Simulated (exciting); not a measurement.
**NaF (Villiaumite): the Na K edge from the Bethe–Salpeter equation**

How far do the exchange and direct terms reshape the Na K edge of NaF (Villiaumite)?

Program: exciting sodium. Level of theory: X-ray absorption, core-level Bethe-Salpeter equation, exchange and statically screened direct term, Tamm-Dancoff, all-electron LAPW+lo PBEsol. Results are calculated unless marked as measured.

## Step 1: Set-up

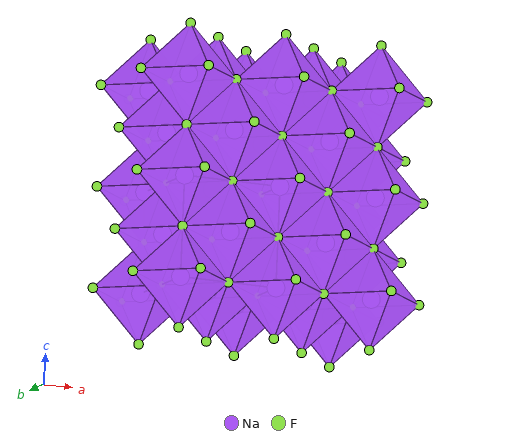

The cell as given, from a free direction (sodium purple, fluorine green). 2×1×2 cells are drawn. This picture shows the conventional cell, with its axes. Some periodic images of atoms are drawn too.

Structure file:

```xyz
2
Lattice="0.0000 2.3200 2.3200 2.3200 0.0000 2.3200 2.3200 2.3200 0.0000" Properties=species:S:1:pos:R:3 pbc="T T T"
Na    0.0000    0.0000    0.0000
F     2.3200    2.3200    2.3200
```

Differences between curves are given as r.m.s. difference over r.m.s. height.

## Step 2: Ground state

The species files are the program's own, with muffin-tin radii set in the input.

The input, input.xml:

```
<input>
  <title>NaF</title>
  <structure speciespath="." autormt="false" epslat="1.0e-5">
    <crystal>
      <basevect>0.0000000000 4.3841646083 4.3841646083</basevect>
      <basevect>4.3841646083 0.0000000000 4.3841646083</basevect>
      <basevect>4.3841646083 4.3841646083 0.0000000000</basevect>
    </crystal>
    <species speciesfile="Na.xml" rmt="2.240">
      <atom coord="0.0000000000 0.0000000000 0.0000000000"/>
    </species>
    <species speciesfile="F.xml" rmt="2.013">
      <atom coord="0.5000000000 0.5000000000 0.5000000000"/>
    </species>
  </structure>
  <groundstate do="fromscratch" xctype="GGA_PBE_SOL" ngridk="5 5 5" rgkmax="7" gmaxvr="14" nempty="8" swidth="0.001" maxscl="100" epsengy="1e-5"/>
</input>
```

Run with:

```console
$ OMP_NUM_THREADS=1 mpirun -n 4 exciting
```

Numbers of over 12 decimals in the logs are rounded to 6 here.

What it wrote:

```text
EXCITING SODIUM started
********************************************************************************
* Ground-state run starting from atomic densities                              *
********************************************************************************
+ Starting initialization                                                      +
[... lattice and species ...]
 Spin treatment                             :    spin-unpolarised
 Number of Bravais lattice symmetries       :      48
[...]
+ Self-consistent loop stopped                                                 +
 STATE.OUT is written
********************************************************************************
* Groundstate module stopped                                                   *
********************************************************************************
 Total time spent (seconds)                 :        10.22
- CAUTION! Warnings have been written in file WARNING.OUT !                    -
| EXCITING SODIUM stopped                                                      =
[key lines of the parts left out:]
Total energy                               :      -261.76597623
Fermi energy                               :         0.00525973
```

Run time: 12 s. Hardware: 4 MPI ranks of Arm Neoverse V1, shared host.

The warnings file holds hints only, no warning.

The mesh shows a gap of 6.16 eV. Core levels (Dirac, from the valence top):

| atom | level | energy (eV) |
| --- | --- | --- |
| Na | 1s1/2 | -1021.0 |
| F | 1s1/2 | -648.6 |

## Step 3: A richer basis for the empty states

Each species file gets more local orbitals, built from u and its energy derivative at 0.15 Ha and u at 0.9 Ha.

input.xml is that of step 2.

The input, SPECIES.xml, added lines:

```
<lo l="L">  <!-- L = 0, 1, 2 -->
  <wf matchingOrder="0" trialEnergy="0.1500" searchE="false"/>
  <wf matchingOrder="1" trialEnergy="0.1500" searchE="false"/>
  <wf matchingOrder="0" trialEnergy="0.9000" searchE="false"/>
</lo>
```

Run with:

```console
$ OMP_NUM_THREADS=1 mpirun -n 4 exciting
```

What it wrote:

```text
EXCITING SODIUM started
********************************************************************************
* Ground-state run starting from atomic densities                              *
********************************************************************************
+ Starting initialization                                                      +
[... lattice and species ...]
 Spin treatment                             :    spin-unpolarised
 Number of Bravais lattice symmetries       :      48
[...]
+ Self-consistent loop stopped                                                 +
 STATE.OUT is written
********************************************************************************
* Groundstate module stopped                                                   *
********************************************************************************
 Total time spent (seconds)                 :        10.08
- CAUTION! Warnings have been written in file WARNING.OUT !                    -
| EXCITING SODIUM stopped                                                      =
[key lines of the parts left out:]
Total energy                               :      -261.76658448
Fermi energy                               :         0.00593520
```

The job ended after 12 s (4 MPI ranks).

Against the first ground state the total energy moves by -8 meV an atom and the gap by 0.00 eV.

## Step 4: Screening, kernels and BSE for Na atom 1

The absorber has 6 F at 2.32 Å (octahedral, site symmetry m-3m).

input.xml, as its differences from that of step 3:

```diff
@@ -15,3 +15,20 @@
   </structure>
-  <groundstate do="fromscratch" xctype="GGA_PBE_SOL" ngridk="5 5 5" rgkmax="7" gmaxvr="14" nempty="8" swidth="0.001" maxscl="100" epsengy="1e-5"/>
+  <groundstate do="skip" xctype="GGA_PBE_SOL" ngridk="5 5 5" rgkmax="7" gmaxvr="14" nempty="8" swidth="0.001" maxscl="100" epsengy="1e-5"/>
+  <xs xstype="BSE" ngridk="6 6 6" ngridq="6 6 6" vkloff="0.097 0.273 0.493" rgkmax="7" nempty="16" gqmax="3" lmaxapwwf="5" lmaxemat="2" broad="0.01654" tevout="true">
+    <energywindow intv="37.307 38.924" points="440"/>
+    <screening screentype="full" nempty="31"/>
+    <BSE xas="true" xasspecies="1" xasatom="1" xasedge="K" bsetype="singlet" nstlxas="1 12"/>
+    <qpointset>
+      <qpoint>0 0 0</qpoint>
+    </qpointset>
+    <plan>
+      <doonly task="xsgeneigvec"/>
+      <doonly task="writepmatxs"/>
+      <doonly task="scrgeneigvec"/>
+      <doonly task="scrwritepmat"/>
+      <doonly task="screen"/>
+      <doonly task="scrcoulint"/>
+      <doonly task="exccoulint"/>
+    </plan>
+  </xs>
 </input>
```

The input, input.xml for the last start (plan only):

```
  <plan>
    <doonly task="bse"/>
  </plan>
```

Run with:

```console
$ OMP_NUM_THREADS=1 mpirun -n 4 exciting
$ OMP_NUM_THREADS=4 exciting
```

What it wrote:

```text
| EXCITING SODIUM started for task xsgeneigvec ( 301)                          =
One-shot GS runs for BSE calculations
One-shot GS runs for k+qmt/2 grids
Info(xsgeneigvec): Generating eigenvectors for Q-point      1
Info(xsgeneigvec): Generation of eigenvectors finished
| EXCITING SODIUM started for task writepmatxs ( 320)                          =
Info(writepmatxs): Momentum matrix elements finished
| EXCITING SODIUM started for task scrgeneigvec ( 401)                         =
One-shot GS runs for BSE calculations
One-shot GS runs for k+qmt/2 grids
[...]
Info(setup_bse_block): Setting up RR part of hamiltonian
Info(setup_bse_block): Singlet spin state
Info(bse): Diagonalizing RR Hamiltonian (TDA)
Info(bse): Invoking Lapack routine ZHEEVR
      5184 eigen solutions found in the interval:
         i1=       1 i2=    5184
Info(bse): Writing excition energies and oscillator strengths to text file.
Info(makespectrum_dist): Making spectrum using formula for coupling with time reversed AR basis.
Info(makespectrum_dist): Using formalism for vanishing momentum transfer.
Info(writederived): Writing quantities derived from the macroscopic dielectric function.
Info(bselauncher): Spectrum finished for iqmt=  1
Info(bselauncher): All done for BSE type singlet
```

The job ended after 9.3 min (4 MPI ranks).

Wall time by task: xsgeneigvec 2.7 s, writepmatxs 7.1 s, scrgeneigvec 2.4 s, scrwritepmat 1.6 s, screen 47 s, scrcoulint 4.2 min, exccoulint 3 min, bse 64 s.

The Na K spectrum of Na atom 1 (energy from the Kohn–Sham onset, core level to the lowest empty state found on the meshes used, 1027.18 eV; the ground-state mesh sets it, and the shifted mesh has its lowest transition 0.19 eV above it; Im ε scaled to the maximum of the singlet run; cut below the end of the band set):

| E (eV) | Im ε |
| --- | --- |
| -4.0 | 0.03 |
| -3.0 | 0.04 |
| -2.0 | 0.09 |
| -1.0 | 0.32 |
| 0.0 | 0.76 |
| 1.0 | 0.78 |
| 2.0 | 0.61 |
| 3.0 | 0.46 |
| 4.0 | 0.39 |
| 5.0 | 0.34 |
| 6.0 | 0.30 |
| 7.0 | 0.63 |
| 8.0 | 0.99 |
| 9.0 | 0.78 |
| 10.0 | 0.45 |
| 11.0 | 0.29 |
| 12.0 | 0.20 |
| 13.0 | 0.15 |
| 14.0 | 0.16 |
| 15.0 | 0.16 |
| 16.0 | 0.24 |
| 17.0 | 0.43 |
| 18.0 | 0.40 |
| 19.0 | 0.32 |
| 20.0 | 0.20 |
| 21.0 | 0.14 |
| 22.0 | 0.11 |
| 23.0 | 0.08 |

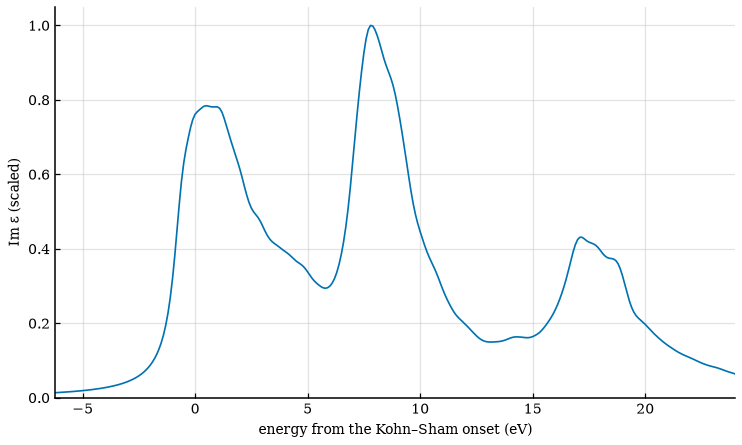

The Na K edge of Na atom 1.

Maxima (height): 0.5 eV (0.78), 7.8 eV (1.00) and 17.1 eV (0.43).

The Hamiltonian has 5184 rows. The lowest groups of eigenvalues and the brightest ones, on the scale above (the program counts from the shifted mesh's onset, 0.19 eV higher). Core spinors bring spin-forbidden partners, so dark means forbidden by spin or by symmetry, and the shifted mesh splits states that symmetry would keep together:

| energy (eV) | states within 10 meV | relative strength |
| --- | --- | --- |
| -2.419 | 2 | dark |
| -0.777 | 2 | 0.24 |
| -0.625 | 2 | 0.56 |
| -0.566 | 2 | 0.82 |
| -0.482 | 2 | 0.48 |
| -0.241 | 2 | 0.38 |
| -0.057 | 2 | 1.00 |
| 0.393 | 2 | 0.54 |
| 7.556 | 2 | 0.50 |
| 8.139 | 2 | 0.50 |

## Step 5: Independent particles

input.xml, as its differences from that of step 4:

```diff
@@ -19,3 +19,3 @@
     <screening screentype="full" nempty="31"/>
-    <BSE xas="true" xasspecies="1" xasatom="1" xasedge="K" bsetype="singlet" nstlxas="1 12"/>
+    <BSE xas="true" xasspecies="1" xasatom="1" xasedge="K" bsetype="IP" nstlxas="1 12"/>
     <qpointset>
@@ -24,9 +24,3 @@
     <plan>
-      <doonly task="xsgeneigvec"/>
-      <doonly task="writepmatxs"/>
-      <doonly task="scrgeneigvec"/>
-      <doonly task="scrwritepmat"/>
-      <doonly task="screen"/>
-      <doonly task="scrcoulint"/>
-      <doonly task="exccoulint"/>
+      <doonly task="bse"/>
     </plan>
```

Run with:

```console
$ OMP_NUM_THREADS=4 exciting
```

What it wrote:

```text
| EXCITING SODIUM started for task bse ( 445)                                  =
Info(bselauncher): Init time:    0.361984
Info(bselauncher): Setting up and diagonalizing BSE Hamiltonian.
Info(bselauncher): Using momentum transfer vectors from list :   1 to  1
Info(bselauncher): Distributing qmt-points over   1 processes.
Info(bselauncher): BSE type: IP
Info(bselauncher): Momentum transfer list index: iqmt=  1
Info(bselauncher): Momentum transfer: vqmtl=   0.000   0.000   0.000
Info(bse): Inspecting occupations...
Info(setranges_modxs): Number of non-reduced k-points:      216
[...]
highest unoccupied state:  20
  Opening gap with a scissor of:      0.000/H      0.000/eV
Info(select_transitions): Number of participating transitions:    5184
Info(bse): Selecting transitions...
Info(bse):bsegap (eV):  1027.375496
Info(bse): IP requested, nothing much to do
Info(bse): Writing excition energies and oscillator strengths to text file.
Info(makespectrum_dist): Making spectrum using formula for coupling with time reversed AR basis.
Info(makespectrum_dist): Using formalism for vanishing momentum transfer.
Info(writederived): Writing quantities derived from the macroscopic dielectric function.
Info(bselauncher): Spectrum finished for iqmt=  1
Info(bselauncher): All done for BSE type IP
```

The job ended after 1.5 s (4 threads).

Maxima (height): 6.8 eV (0.38), 13.4 eV (1.08) and 22.0 eV (0.74). The spectrum differs from the singlet run by 101 % r.m.s. Moving the earlier curve by +5.0 eV leaves 47 %. The highest maximum lies at 13.4 eV (1.08), against 7.8 eV (1.00).

## Step 6: Exchange alone

input.xml, as its differences from that of step 5:

```diff
@@ -19,3 +19,3 @@
     <screening screentype="full" nempty="31"/>
-    <BSE xas="true" xasspecies="1" xasatom="1" xasedge="K" bsetype="IP" nstlxas="1 12"/>
+    <BSE xas="true" xasspecies="1" xasatom="1" xasedge="K" bsetype="RPA" nstlxas="1 12"/>
     <qpointset>
```

Run with:

```console
$ OMP_NUM_THREADS=4 exciting
```

What it wrote:

```text
| EXCITING SODIUM started for task bse ( 445)                                  =
Info(bselauncher): Init time:    0.363065
Info(bselauncher): Setting up and diagonalizing BSE Hamiltonian.
Info(bselauncher): Using momentum transfer vectors from list :   1 to  1
Info(bselauncher): Distributing qmt-points over   1 processes.
Info(bselauncher): BSE type: RPA
Info(bselauncher): Momentum transfer list index: iqmt=  1
Info(bselauncher): Momentum transfer: vqmtl=   0.000   0.000   0.000
Info(bse): Inspecting occupations...
Info(setranges_modxs): Number of non-reduced k-points:      216
[...]
Info(setup_bse_block): Setting up RR part of hamiltonian
Info(setup_bse_block): Using RPA approximation
Info(bse): Diagonalizing RR Hamiltonian (TDA)
Info(bse): Invoking Lapack routine ZHEEVR
      5184 eigen solutions found in the interval:
         i1=       1 i2=    5184
Info(bse): Writing excition energies and oscillator strengths to text file.
Info(makespectrum_dist): Making spectrum using formula for coupling with time reversed AR basis.
Info(makespectrum_dist): Using formalism for vanishing momentum transfer.
Info(writederived): Writing quantities derived from the macroscopic dielectric function.
Info(bselauncher): Spectrum finished for iqmt=  1
Info(bselauncher): All done for BSE type RPA
```

It took 64 s on 4 threads.

Maxima (height): 6.8 eV (0.38), 13.4 eV (1.08) and 22.0 eV (0.74). The spectrum is that of the independent-particle run within 1 %.

## Step 7: Broadening

Changed against the first singlet run: half width (eV) from 0.45 to 1.35.

input.xml, as its differences from that of step 6:

```diff
@@ -16,6 +16,6 @@
   <groundstate do="skip" xctype="GGA_PBE_SOL" ngridk="5 5 5" rgkmax="7" gmaxvr="14" nempty="8" swidth="0.001" maxscl="100" epsengy="1e-5"/>
-  <xs xstype="BSE" ngridk="6 6 6" ngridq="6 6 6" vkloff="0.097 0.273 0.493" rgkmax="7" nempty="16" gqmax="3" lmaxapwwf="5" lmaxemat="2" broad="0.01654" tevout="true">
+  <xs xstype="BSE" ngridk="6 6 6" ngridq="6 6 6" vkloff="0.097 0.273 0.493" rgkmax="7" nempty="16" gqmax="3" lmaxapwwf="5" lmaxemat="2" broad="0.04961" tevout="true">
     <energywindow intv="37.307 38.924" points="440"/>
     <screening screentype="full" nempty="31"/>
-    <BSE xas="true" xasspecies="1" xasatom="1" xasedge="K" bsetype="RPA" nstlxas="1 12"/>
+    <BSE xas="true" xasspecies="1" xasatom="1" xasedge="K" bsetype="singlet" nstlxas="1 12"/>
     <qpointset>
```

Run with:

```console
$ OMP_NUM_THREADS=4 exciting
```

What it wrote:

```text
| EXCITING SODIUM started for task bse ( 445)                                  =
Info(bselauncher): Init time:    0.361119
Info(bselauncher): Setting up and diagonalizing BSE Hamiltonian.
Info(bselauncher): Using momentum transfer vectors from list :   1 to  1
Info(bselauncher): Distributing qmt-points over   1 processes.
Info(bselauncher): BSE type: singlet
Info(bselauncher): Momentum transfer list index: iqmt=  1
Info(bselauncher): Momentum transfer: vqmtl=   0.000   0.000   0.000
Info(bse): Inspecting occupations...
[...]
Info(setup_bse_block): Setting up RR part of hamiltonian
Info(setup_bse_block): Singlet spin state
Info(bse): Diagonalizing RR Hamiltonian (TDA)
Info(bse): Invoking Lapack routine ZHEEVR
      5184 eigen solutions found in the interval:
         i1=       1 i2=    5184
Info(bse): Writing excition energies and oscillator strengths to text file.
Info(makespectrum_dist): Making spectrum using formula for coupling with time reversed AR basis.
Info(makespectrum_dist): Using formalism for vanishing momentum transfer.
Info(writederived): Writing quantities derived from the macroscopic dielectric function.
Info(bselauncher): Spectrum finished for iqmt=  1
Info(bselauncher): All done for BSE type singlet
```

Run time: 64 s. Hardware: 4 threads.

The spectrum differs from the singlet run by 25 % r.m.s. The highest maximum lies at 8.1 eV (0.67), against 7.8 eV (1.00). Only the width of each line changes; the area stays. A table step wider than the lines misses their tops.

| E (eV) | first run | this run |
| --- | --- | --- |
| -10.0 | 0.01 | 0.02 |
| -9.0 | 0.01 | 0.02 |
| -8.0 | 0.01 | 0.03 |
| -7.0 | 0.01 | 0.03 |
| -6.0 | 0.01 | 0.04 |
| -5.0 | 0.02 | 0.06 |
| -4.0 | 0.03 | 0.08 |
| -3.0 | 0.04 | 0.11 |
| -2.0 | 0.09 | 0.19 |
| -1.0 | 0.32 | 0.35 |
| 0.0 | 0.76 | 0.53 |
| 1.0 | 0.78 | 0.58 |
| 2.0 | 0.61 | 0.53 |
| 3.0 | 0.46 | 0.46 |
| 4.0 | 0.39 | 0.41 |
| 5.0 | 0.34 | 0.39 |
| 6.0 | 0.30 | 0.42 |
| 7.0 | 0.63 | 0.56 |
| 8.0 | 0.99 | 0.67 |
| 9.0 | 0.78 | 0.60 |
| 10.0 | 0.45 | 0.45 |
| 11.0 | 0.29 | 0.33 |
| 12.0 | 0.20 | 0.25 |
| 13.0 | 0.15 | 0.21 |
| 14.0 | 0.16 | 0.20 |
| 15.0 | 0.16 | 0.21 |
| 16.0 | 0.24 | 0.26 |
| 17.0 | 0.43 | 0.31 |
| 18.0 | 0.40 | 0.31 |
| 19.0 | 0.32 | 0.27 |
| 20.0 | 0.20 | 0.21 |
| 21.0 | 0.14 | 0.16 |
| 22.0 | 0.11 | 0.13 |
| 23.0 | 0.08 | 0.10 |

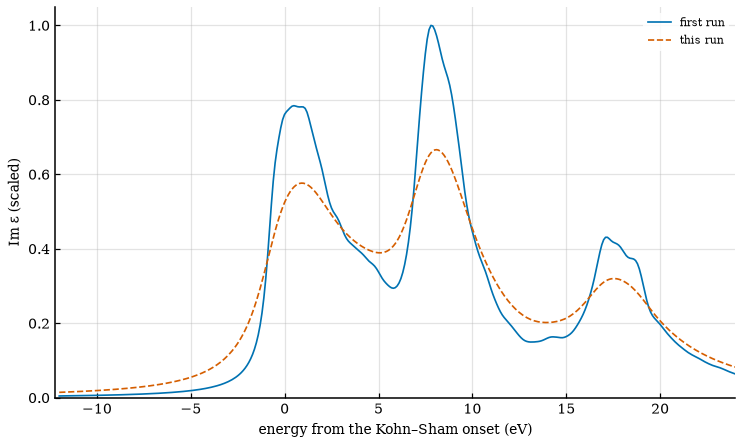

This run beside the first singlet run.

[end of part 1 of 2]

[Banner, clock and machine lines of the logs are left out without a mark of their own.]

[Logs are printed without paths, hosts, clocks, repeated set-up lines and the standing remarks that a program may print on its own settings, such as how far it seeks lower states.]

[Hosts, paths, dates, database ids (printed as entryN), source tags and the programs' standing remarks are cut or masked in the printed files.]
